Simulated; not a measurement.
## GaN (F-43m): Nb_Ga, q = 0

Aim: the structure, spin and electronic states of Nb_Ga in GaN (F-43m) with charge 0. The model is a cell of 54 host atoms with 1 Ga taken out and 1 Nb put in.

Method: plane-wave PAW DFT, r2SCAN; relaxation and single points of a defect supercell.

### Step 1. Starting point

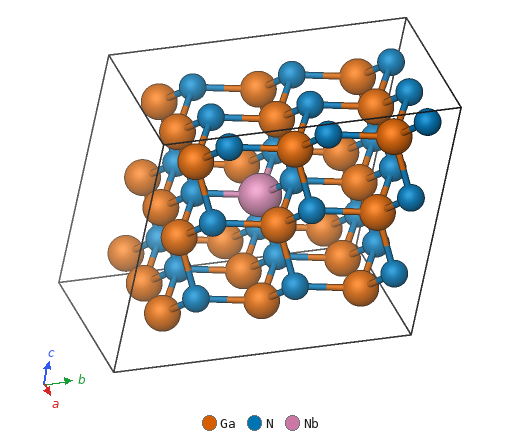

The cell as given, slightly off an axis (gallium orange, nitrogen blue, niobium pink).

The cell holds 54 atoms: 26 Ga, 27 N and 1 Nb. Cell: a = 9.542 Å, b = 9.542 Å, c = 9.542 Å, α = 60.0°, β = 60.0°, γ = 60.0°. It derives from GaN (space group F-43m). Nearest the centre at fractional (0.333, 0.667, 0.667): Nb35 at 0.00 Å, N30 at 1.95 Å, N18 at 1.95 Å, N34 at 1.95 Å, N36 at 1.95 Å, Ga33 at 3.18 Å, Ga51 at 3.18 Å, Ga29 at 3.18 Å.

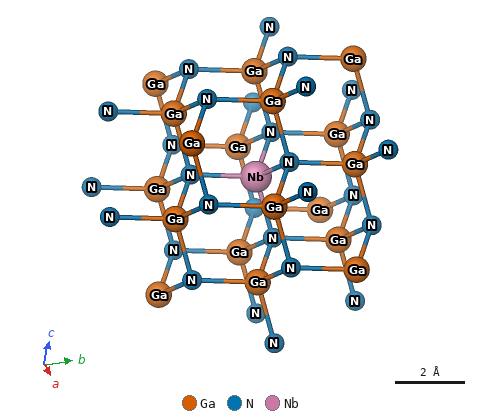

The atoms within 5 Å of the centre.

As a file:

```xyz
54
Lattice="0.0000 6.7473 6.7473 6.7473 0.0000 6.7473 6.7473 6.7473 0.0000" Properties=species:S:1:pos:R:3 pbc="T T T"
Ga    0.0000    0.0000    0.0000
N     1.1245    1.1245    1.1245
Ga    2.2491    2.2491    0.0000
N     3.3736    3.3736    1.1245
Ga    4.4982    4.4982    0.0000
N     5.6227    5.6227    1.1245
Ga    2.2491    0.0000    2.2491
N     3.3736    1.1245    3.3736
Ga    4.4982    2.2491    2.2491
N     5.6227    3.3736    3.3736
Ga    6.7473    4.4982    2.2491
N     7.8718    5.6227    3.3736
Ga    4.4982    0.0000    4.4982
N     5.6227    1.1245    5.6227
Ga    6.7473    2.2491    4.4982
N     7.8718    3.3736    5.6227
Ga    8.9964    4.4982    4.4982
N    10.1209    5.6227    5.6227
Ga    0.0000    2.2491    2.2491
N     1.1245    3.3736    3.3736
Ga    2.2491    4.4982    2.2491
N     3.3736    5.6227    3.3736
Ga    4.4982    6.7473    2.2491
N     5.6227    7.8718    3.3736
Ga    2.2491    2.2491    4.4982
N     3.3736    3.3736    5.6227
Ga    4.4982    4.4982    4.4982
N     5.6227    5.6227    5.6227
Ga    6.7473    6.7473    4.4982
N     7.8718    7.8718    5.6227
Ga    4.4982    2.2491    6.7473
N     5.6227    3.3736    7.8718
Ga    6.7473    4.4982    6.7473
N     7.8718    5.6227    7.8718
Nb    8.9964    6.7473    6.7473
N    10.1209    7.8718    7.8718
Ga    0.0000    4.4982    4.4982
N     1.1245    5.6227    5.6227
Ga    2.2491    6.7473    4.4982
N     3.3736    7.8718    5.6227
Ga    4.4982    8.9964    4.4982
N     5.6227   10.1209    5.6227
Ga    2.2491    4.4982    6.7473
N     3.3736    5.6227    7.8718
Ga    4.4982    6.7473    6.7473
N     5.6227    7.8718    7.8718
Ga    6.7473    8.9964    6.7473
N     7.8718   10.1209    7.8718
Ga    4.4982    4.4982    8.9964
N     5.6227    5.6227   10.1209
Ga    6.7473    6.7473    8.9964
N     7.8718    7.8718   10.1209
Ga    8.9964    8.9964    8.9964
N    10.1209   10.1209   10.1209
```

The host's dielectric constants go in as inputs: 6.00 for the electrons alone, 10.56 with the ions, computed on the host (DFPT, PBEsol, on the r2SCAN cell), and a cell off the functional's own equilibrium shifts the ionic part.

The cell's shortest repeat is 9.5 Å.

Spin is on, and the cell's moment is fixed at 2 μB.

### Step 2. Geometry, r2SCAN

Each atom starts 0.05 Å or so off its site in a random direction: a symmetric start keeps its symmetry, and would miss off-centre moves and Jahn–Teller distortions. Forces are taken on a 2×2×2 shifted mesh. The moment is locked at 2 μB to get this spin state; other moments, where tried, are runs of their own.

q0_M2.relax/input.yaml reads:

```yaml
crystal:
  lattice:
    - [0.0, 6.74729083, 6.74729083]
    - [6.74729083, 0.0, 6.74729083]
    - [6.74729083, 6.74729083, 0.0]
  atoms:
    - { symbol: Ga, position: [0.0, 0.0, 0.0] }
    - { symbol: "N", position: [0.08333333, 0.08333333, 0.08333333] }
    - { symbol: Ga, position: [0.0, 0.0, 0.33333333] }
    - { symbol: "N", position: [0.08333333, 0.08333333, 0.41666667] }
    - { symbol: Ga, position: [0.0, 0.0, 0.66666667] }
    - { symbol: "N", position: [0.08333333, 0.08333333, 0.75] }
    - { symbol: Ga, position: [0.0, 0.33333333, 0.0] }
    - { symbol: "N", position: [0.08333333, 0.41666667, 0.08333333] }
    - { symbol: Ga, position: [0.0, 0.33333333, 0.33333333] }
    - { symbol: "N", position: [0.08333333, 0.41666667, 0.41666667] }
    - { symbol: Ga, position: [0.0, 0.33333333, 0.66666667] }
    - { symbol: "N", position: [0.08333333, 0.41666667, 0.75] }
    - { symbol: Ga, position: [0.0, 0.66666667, 0.0] }
    - { symbol: "N", position: [0.08333333, 0.75, 0.08333333] }
    - { symbol: Ga, position: [0.0, 0.66666667, 0.33333333] }
    - { symbol: "N", position: [0.08333333, 0.75, 0.41666667] }
    - { symbol: Ga, position: [0.0, 0.66666667, 0.66666667] }
    - { symbol: "N", position: [0.08333333, 0.75, 0.75] }
    - { symbol: Ga, position: [0.33333333, 0.0, 0.0] }
    - { symbol: "N", position: [0.41666667, 0.08333333, 0.08333333] }
    - { symbol: Ga, position: [0.33333333, 0.0, 0.33333333] }
    - { symbol: "N", position: [0.41666667, 0.08333333, 0.41666667] }
    - { symbol: Ga, position: [0.33333333, 0.0, 0.66666667] }
    - { symbol: "N", position: [0.41666667, 0.08333333, 0.75] }
    - { symbol: Ga, position: [0.33333333, 0.33333333, 0.0] }
    - { symbol: "N", position: [0.41666667, 0.41666667, 0.08333333] }
    - { symbol: Ga, position: [0.33333333, 0.33333333, 0.33333333] }
    - { symbol: "N", position: [0.41666667, 0.41666667, 0.41666667] }
    - { symbol: Ga, position: [0.33333333, 0.33333333, 0.66666667] }
    - { symbol: "N", position: [0.41666667, 0.41666667, 0.75] }
    - { symbol: Ga, position: [0.33333333, 0.66666667, 0.0] }
    - { symbol: "N", position: [0.41666667, 0.75, 0.08333333] }
    - { symbol: Ga, position: [0.33333333, 0.66666667, 0.33333333] }
    - { symbol: "N", position: [0.41666667, 0.75, 0.41666667] }
    - { symbol: Nb, position: [0.33333333, 0.66666667, 0.66666667], spin: 2.0 }
    - { symbol: "N", position: [0.41666667, 0.75, 0.75] }
    - { symbol: Ga, position: [0.66666667, 0.0, 0.0] }
    - { symbol: "N", position: [0.75, 0.08333333, 0.08333333] }
    - { symbol: Ga, position: [0.66666667, 0.0, 0.33333333] }
    - { symbol: "N", position: [0.75, 0.08333333, 0.41666667] }
    - { symbol: Ga, position: [0.66666667, 0.0, 0.66666667] }
    - { symbol: "N", position: [0.75, 0.08333333, 0.75] }
    - { symbol: Ga, position: [0.66666667, 0.33333333, 0.0] }
    - { symbol: "N", position: [0.75, 0.41666667, 0.08333333] }
    - { symbol: Ga, position: [0.66666667, 0.33333333, 0.33333333] }
    - { symbol: "N", position: [0.75, 0.41666667, 0.41666667] }
    - { symbol: Ga, position: [0.66666667, 0.33333333, 0.66666667] }
    - { symbol: "N", position: [0.75, 0.41666667, 0.75] }
    - { symbol: Ga, position: [0.66666667, 0.66666667, 0.0] }
    - { symbol: "N", position: [0.75, 0.75, 0.08333333] }
    - { symbol: Ga, position: [0.66666667, 0.66666667, 0.33333333] }
    - { symbol: "N", position: [0.75, 0.75, 0.41666667] }
    - { symbol: Ga, position: [0.66666667, 0.66666667, 0.66666667] }
    - { symbol: "N", position: [0.75, 0.75, 0.75] }
  host:
    repeats: [3, 3, 3]
    atoms:
      - { symbol: Ga, position: [0.0, 0.0, 0.0] }
      - { symbol: "N", position: [0.25, 0.25, 0.25] }
basis:
  ecutwfc: 500
  xc_grid: 2
hamiltonian:
  xc: r2scan
  pseudopotentials: { kind: paw, paw: { folder: soft_1 } }
kpoints:
  mp_grid: { grid: [2, 2, 2], shift: [0.5, 0.5, 0.5] }
magnetization:
  spin_polarized: true
  initial_magnetization: 2
  spin_locking: { lock_magnetization: hard }
scf:
  occupations: { method: fixed }
  max_iter: 80
output:
  forces: true
  charged_corrections:
    epsilon: 6.0
    static_epsilon: 10.56
    defect_position: [0.333333, 0.666667, 0.666667]
relax:
  f_tol: 0.02
  max_steps: 80
  random_displacement: { amplitude: 0.05, seed: 4293 }
checkpoint:
  write: "../q0_M2.relax.run"
  compress: false
  write_wavefunctions: true
  write_every: 100000
```

On the command line:

```bash
dft run input.yaml --threads 4 --pin off --max-ram 15073MiB --backend cpu --events-out ev --progress --plain --runs-dir out
```

Numbers of over 12 decimals in the logs are rounded to 6 here.

Output:

```text
[... repeated set-up lines and file paths are left out, and long positions are rounded to six places ...]
Warning: This run holds its total moment fixed (magnetization.spin_locking.lock_magnetization: hard) and mixes its density by anderson or broyden (scf.mixing.algorithm, typed or taken by auto). [...]
Engine: dft, aarch64-unknown-linux-gnu
Pseudopotentials: kind: paw
Pseudopotential: Ga, paw, valence charge 13, recommended cutoff 500 eV (meta_gga), soft_1/Ga.paw
Pseudopotential: N, paw, valence charge 5, recommended cutoff 500 eV (meta_gga), soft_1/N.paw
Pseudopotential: Nb, paw, valence charge 13, recommended cutoff 500 eV (meta_gga), soft_1/Nb.paw
Functional definition: r2SCAN
  parameter k0 = 0.174
  parameter k1 = 0.065
  parameter a1 = 4.9479
  exchange = r2scan_x(k0 = k0, k1 = k1, a1 = a1)
  correlation = r2scan_c
Crystal: 54 atoms, lattice volume = 614.353 Å³
Basis set: ecut = 500 eV, 15593 PW (Γ), exchange–correlation on 144×144×144 points (8 copies of the dense FFT grid, shifted against one another)
Bands: 298, of which v1, the nominal top of the filled ones, is band 243 counted from 1 (242 counted from 0)
Symmetry: 1 space group operations
k-points: 4 of 8 (time reversal used)
Non-local potential: Ga, projectors of the file, l = 0: 2, l = 1: 2, l = 2: 3, l = 3: 1
Non-local potential: N, projectors of the file, l = 0: 2, l = 1: 2, l = 2: 1
Non-local potential: Nb, projectors of the file, l = 0: 3, l = 1: 2, l = 2: 2, l = 3: 1
PAW form: soft (Blöchl's): semilocal exchange-correlation on the pseudo side does not see the compensation charge
PAW frozen core: Ga, regenerated for the run's functional (the file was generated under x = pbe(κ = 0.804, μ = 0.219515), c = pbe(β = 0.066725))
PAW frozen core: N, regenerated for the run's functional (the file was generated under x = pbe(κ = 0.804, μ = 0.219515), c = pbe(β = 0.066725))
PAW frozen core: Nb, regenerated for the run's functional (the file was generated under x = pbe(κ = 0.804, μ = 0.219515), c = pbe(β = 0.066725))
PAW one-centre angular grid: Ga, 590 points (default); XC on 160 Gauss nodes
PAW one-centre angular grid: N, 302 points (default); XC on 160 Gauss nodes
PAW one-centre angular grid: Nb, 590 points (default); XC on 160 Gauss nodes
Initial density: superposition of atomic densities (chi_scale 0.1, normalization cell, long waves kept (reshape's long-wave potential 0.08 eV rms))
Starting moments: Σ|m| = 2 μB on 1 of 54 sites
Initial wavefunctions: pseudopotential atomic-orbital guess
Functional: x = r2scan, c = r2scan; τ floored in thin density (d = 2e-4 eV/Å³)
SCF iter   1: F=—  HF=-113544.386867 eV  |F-HF|=—  |Δ(HF+E_count)|=         —  Δρ=5.86e-2 (↑5.86e-2 ↓5.86e-2)  dr2=6.83e1  dr2_τ=2.06e0  dr2_m=5.42e-1  M=2.000 μB ∫|m|=2.133 μB  β_m=1.20  ethr=3.10e-3  ⟨swp⟩=5.0  Hψ=6383  notcnv=0  defer=410
preconditioner: auto → Resta (q_TF=auto, 2.624 Å⁻¹)  ε∞=4.5  [insulator: Δε(μ)=0.093 eV  Ē_g=17.498 eV  n_scr=168 (ndim 8)  ℏωp=32.9 eV  f_vac=0.000  ε∞_Penn≈4.5]
spin=Collinear: Resta preconditioning applied to the charge; magnetization (m = ρ↑ − ρ↓) channel mixes plain (no charge-response kernel on spin).
SCF iter   2: F=—  HF=-113533.670512 eV  |F-HF|=—  |Δ(HF+E_count)|=    1.07e1  Δρ=3.67e-2 (↑3.67e-2 ↓3.65e-2)  dr2=2.43e1  dr2_τ=1.12e-1  dr2_m=6.39e-3  M=2.000 μB ∫|m|=2.158 μB  β_m=1.20  ethr=3.10e-3  ⟨swp⟩=2.0  Hψ=4601  notcnv=0  defer=391  κ⁻¹=1.0e0(r=1)
SCF iter   3: F=—  HF=-113531.650685 eV  |F-HF|=—  |Δ(HF+E_count)|=    2.02e0  Δρ=1.74e-2 (↑1.73e-2 ↓1.74e-2)  dr2=4.16e0  dr2_τ=2.58e-2  dr2_m=1.00e-2  M=2.000 μB ∫|m|=2.156 μB  β_m=1.20  ethr=3.10e-3  ⟨swp⟩=2.1  Hψ=3573  notcnv=0  defer=404  κ⁻¹=9.1e-2(r=2)
SCF iter   4: F=—  HF=-113531.686973 eV  |F-HF|=—  |Δ(HF+E_count)|=   3.63e-2  Δρ=9.53e-3 (↑9.53e-3 ↓9.52e-3)  dr2=1.23e0  dr2_τ=1.25e-2  dr2_m=4.90e-4  M=2.000 μB ∫|m|=2.152 μB  β_m=1.20  ethr=8.56e-4  ⟨swp⟩=2.2  Hψ=2379  notcnv=0  defer=417  κ⁻¹=1.3e-2(r=3)
SCF iter   5: F=—  HF=-113531.646475 eV  |F-HF|=—  |Δ(HF+E_count)|=   4.05e-2  Δρ=2.42e-3 (↑2.36e-3 ↓2.42e-3)  dr2=1.18e-1  dr2_τ=1.10e-3  dr2_m=3.88e-4  M=2.000 μB ∫|m|=2.152 μB  β_m=1.20  ethr=2.53e-4  ⟨swp⟩=2.2  Hψ=2812  notcnv=0  defer=420  κ⁻¹=1.4e-3(r=4)
SCF iter   6: F=—  HF=-113531.673587 eV  |F-HF|=—  |Δ(HF+E_count)|=   2.71e-2  Δρ=1.63e-3 (↑1.63e-3 ↓1.60e-3)  dr2=3.06e-2  dr2_τ=1.96e-4  dr2_m=2.87e-4  M=2.000 μB ∫|m|=2.155 μB  β_m=1.20  ethr=2.43e-5  ⟨swp⟩=2.9  Hψ=3950  notcnv=0  defer=424  κ⁻¹=5.3e-4(r=5)
SCF iter   7: F=—  HF=-113531.690681 eV  |F-HF|=—  |Δ(HF+E_count)|=   1.71e-2  Δρ=1.07e-3 (↑1.02e-3 ↓1.07e-3)  dr2=1.13e-2  dr2_τ=6.77e-5  dr2_m=3.44e-5  M=2.000 μB ∫|m|=2.152 μB  β_m=1.20  ethr=6.31e-6  ⟨swp⟩=2.9  Hψ=4161  notcnv=0  defer=424  κ⁻¹=6.5e-5(r=6)
SCF iter   8: F=—  HF=-113531.696996 eV  |F-HF|=—  |Δ(HF+E_count)|=   6.31e-3  Δρ=2.39e-4 (↑2.39e-4 ↓1.96e-4)  dr2=6.59e-4  dr2_τ=7.35e-6  dr2_m=2.25e-5  M=2.000 μB ∫|m|=2.151 μB  β_m=1.20  ethr=2.32e-6  ⟨swp⟩=2.5  Hψ=3953  notcnv=0  defer=424  κ⁻¹=1.7e-5(r=7)
SCF iter   9: F=—  HF=-113531.696882 eV  |F-HF|=—  |Δ(HF+E_count)|=   1.14e-4  Δρ=1.02e-4 (↑1.00e-4 ↓1.02e-4)  dr2=1.03e-4  dr2_τ=1.35e-6  dr2_m=1.18e-6  M=2.000 μB ∫|m|=2.152 μB  β_m=1.20  ethr=1.36e-7  ⟨swp⟩=2.4  Hψ=4293  notcnv=0  defer=397  κ⁻¹=3.0e-6(r=8)
[...]
relax step   2: F+E_penalty+E_count = -113532.98647981 eV  Δ(F+E_penalty+E_count) = -1.289e0 eV  max|allowed force component| = 8.196e-1 eV/Å  Δτ_max = 0.0906 Å  (8 SCF iters, dr2 threshold 1.00e-4 eV, accepted)
relax step   3: F+E_penalty+E_count = -113533.34586417 eV  Δ(F+E_penalty+E_count) = -3.594e-1 eV  max|allowed force component| = 1.681e-1 eV/Å  Δτ_max = 0.0457 Å  (24 SCF iters, dr2 threshold 4.20e-5 eV, accepted)
relax step   4: F+E_penalty+E_count = -113533.35624936 eV  Δ(F+E_penalty+E_count) = -1.039e-2 eV  max|allowed force component| = 1.559e-1 eV/Å  Δτ_max = 0.0307 Å  (8 SCF iters, dr2 threshold 1.77e-6 eV, accepted)
relax step   5: F+E_penalty+E_count = -113533.35995738 eV  Δ(F+E_penalty+E_count) = -3.708e-3 eV  max|allowed force component| = 3.517e-2 eV/Å  Δτ_max = 0.0154 Å  (7 SCF iters, dr2 threshold 1.52e-6 eV, accepted)
[...]
relax step   6: F+E_penalty+E_count = -113533.36046878 eV  Δ(F+E_penalty+E_count) = -5.114e-4 eV  max|allowed force component| = 5.417e-3 eV/Å  Δτ_max = 0.0040 Å  (7 SCF iters, accepted)
NSCF: frozen V_eff on 4 k-points
the band table was solved once a step of the walk had ended and its energy, with any forces and stress, was formed, with the checks that follow a solve (9474 applications of the Hamiltonian). They found nothing against the state; [...]
iter 1 solved again at ethr=1.05e-11 eV; its pass at ethr=3.10e-3 eV (dr2=5.11e-8 eV) is discarded
SCF iter   1: F=—  HF=-113533.360469 eV  |F-HF|=—  |Δ(HF+E_count)|=         —  Δρ=1.69e-6 (↑1.59e-6 ↓1.69e-6)  dr2=5.12e-8  dr2_τ=4.75e-10  dr2_m=1.28e-9  M=2.000 μB ∫|m|=2.149 μB  β_m=1.20  ethr=1.05e-11  ⟨swp⟩=1.0  Hψ=6624  notcnv=0
SCF iter   2: F=-113533.360469 eV  HF=-113533.360469 eV  |F-HF|=3.64e-8  |Δ(HF+E_count)|=   3.60e-8  Δρ=1.14e-6 (↑1.10e-6 ↓1.14e-6)  dr2=2.60e-8  dr2_τ=1.73e-10  dr2_m=6.57e-11  M=2.000 μB ∫|m|=2.149 μB  ethr=1.05e-11  ⟨swp⟩=3.0  Hψ=4409  notcnv=0
SCF 7 converged in 2 iterations: F = -113533.360469 eV  dr2 = 2.60e-8
NSCF: frozen V_eff on 4 k-points
the band table was solved once a step of the walk had ended and its energy, with any forces and stress, was formed, with the checks that follow a solve (7155 applications of the Hamiltonian). They found nothing against the state; [...]
SCF converged after 2 iterations
Stability not checked: this state was not tested for a lower state beside it, because the mixer in use, unlike msr1, does not test its closes by its own steps (another_mixer; see scf.mixing.algorithm and scf.lower_state_search)
Magnetization: 2.0000 μB (244.0000 up, 242.0000 down)
Absolute magnetization: 2.1434 μB (∫|ρ↑−ρ↓|, with the PAW one-centre terms)
Spin contamination: 0.0074 ħ² per cell (⟨S²⟩ above its minimum at these occupations)
Per-site moments (μB) at R_I (Å): [(3.786236305665275e-5, 0.803809), (1.7695698379747766e-5, 0.803668), (4.247081248842239e-5, 0.803774), [... 51 left out ...]
Free energy (F): -113533.360469 eV
Harris-Foulkes:  -113533.360469 eV  (|F-HF|=3.64e-8)
Internal energy: -113533.360469 eV  (E = F + TS)
E sigma→0 (E₀):  -113533.360469 eV
Fermi energy:    12.571556 (↑ 12.604611, ↓ 9.530789) eV
--- Per-component energies (eV) ---
  E_band       = -434.376762
  E_kinetic    = 6768.624181
  E_local      = -37609.906325  (includes V_loc(G=0)·N_el)
  E_nonlocal   = -1246.648806
  E_hartree    = 23642.194169
  E_xc         = -3235.000698
  E_vxc        = -3951.816379  (∫ρ·V_xc dr)
  E_paw        = -58906.986240  (= ΣΔE_a)
  E_vpaw       = -11896.532010  (= ΣTr[D̂ρ^β])
  E_aug_tail   = 0.000495  (compensation charges beyond the density's cutoff)
  E_vtau       = 217.512058  (kinetic-family band-sum trace: ∫τ·v_τ [+ j·A + Jᵃ·Aᵃ] dr)
  E_ewald      = -42927.666866
  E_core_change = -17.970379  (= ΣΔE_core)
  E_smearing   = -0.000000  (= −TS)
  E_closure    = 0.000000  (closes the sum)
  Σ components = -113533.360469   (vs F -113533.360469, Δ=0.00e0)
--- Forces (eV/Å), atoms counted from 1 ---
  atom   1  Ga    -0.00056299     0.00014780    -0.00023958
  atom   2  N      0.00012808    -0.00000808     0.00004787
  [... 14 atoms left out ...]
  atom  17  Ga    -0.00032610     0.00031909     0.00007021
  atom  18  N     -0.00247433     0.00262642     0.00530351
  [... 6 atoms left out ...]
  atom  25  Ga     0.00009975    -0.00128816     0.00014104
  [... 3 atoms left out ...]
  atom  29  Ga     0.00094583    -0.00015092    -0.00001976
  atom  30  N      0.00266012    -0.00285957     0.00477696
  [... 2 atoms left out ...]
  atom  33  Ga     0.00054996    -0.00012665     0.00168109
  atom  34  N      0.00186312     0.00145766    -0.00457628
  atom  35  Nb     0.00049586    -0.00028811    -0.00131703
  atom  36  N     -0.00161363    -0.00259203    -0.00487474
  [... 10 atoms left out ...]
  atom  47  Ga     0.00026228    -0.00022432    -0.00126894
  [... 7 atoms left out ...]
  max |Σ_I F_I| component: 5.93e-3 eV/Å
--- Band table (eV; the first three rows and the last of 8) ---
  k-point 0 ↑: bands = ["-44.8575", "-20.5542", "-20.5540", "-20.5540", [... 290 left out ...] "18.9336", "19.2435", "19.2676", "19.2679"]
  k-point 1 ↑: bands = ["-44.8575", "-20.5542", "-20.5540", "-20.5540", [... 290 left out ...] "18.7199", "19.1739", "19.2215", "19.2719"]
  [... further k-points left out ...]
--- Relaxed structure (6 steps of the walk, 6 accepted, 0 SCFs on fresh bases) ---
  F+E_penalty+E_count = -113533.36046878 eV   max|allowed force component| = 5.417e-3 eV/Å
  atoms:
    - { symbol: Ga, position: [0.001157, -0.000148, -0.000723] }
    - { symbol: N, position: [0.084456, 0.083266, 0.082686] }
    [... 14 atoms left out ...]
    - { symbol: Ga, position: [-0.002044, 0.666920, 0.666345] }
    - { symbol: N, position: [0.068757, 0.755136, 0.754606] }
    [... 6 atoms left out ...]
    - { symbol: Ga, position: [0.334714, 0.330103, 0.001921] }
    [... 3 atoms left out ...]
    - { symbol: Ga, position: [0.334713, 0.330151, 0.666346] }
    - { symbol: N, position: [0.422949, 0.400922, 0.754621] }
    [... 2 atoms left out ...]
    - { symbol: Ga, position: [0.334724, 0.666932, 0.329577] }
    - { symbol: N, position: [0.422991, 0.755195, 0.400354] }
    - { symbol: Nb, position: [0.334461, 0.666611, 0.666025] }
    - { symbol: N, position: [0.422989, 0.755185, 0.754557] }
    [... 10 atoms left out ...]
    - { symbol: Ga, position: [0.670267, 0.330093, 0.666362] }
    [... 7 atoms left out ...]
```

Elapsed: 16 min, on 4 threads of Arm Neoverse V2, shared host; peak memory 6.1 GiB; 60 min of CPU time.

(Continued in part 2 of 2.)

[Logs are printed without paths, hosts, clocks, repeated set-up lines and the standing remarks that a program may print on its own settings, such as how far it seeks lower states.]

[Hosts, paths, dates, database ids (printed as entryN), source tags and the programs' standing remarks are cut or masked in the printed files.]

[A defect's name tells the site on which it was built; relaxed atoms can leave that site.]

[For some hosts the program warned that the k-mesh of the response run may be too coarse for force constants and the static dielectric constant; such warnings are not shown here.]
